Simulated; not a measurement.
# Atomic motion in the optical modes of TaSe₂

TaSe₂ in the hexagonal space group P6₃/mmc, a = 3.430 Å and c = 12.710 Å. The arrows show how the atoms move in one of the vibrations at the zone centre; half a period later all arrows turn round. Modes computed with PBEsol by linear response.

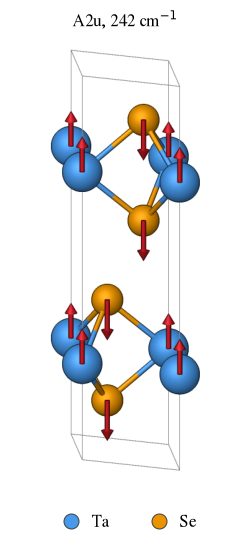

The A2u mode at 242 cm⁻¹: Se has 53 % of the kinetic energy.

Its layers are held together partly by dispersion forces, which PBEsol leaves out, so spacings and soft modes between them are uncertain. Below a transition temperature real TaSe₂ is distorted by a charge-density wave; this is the undistorted cell.

Measured cost: 7.2 s on 1 × NVIDIA GB200 (shared by up to 2 runs) with 16 threads of Arm Neoverse V2, shared host (DFPT phonons, PBEsol, TaSe2, 6 atoms, k-mesh 15×15×4, cutoff 420 eV).
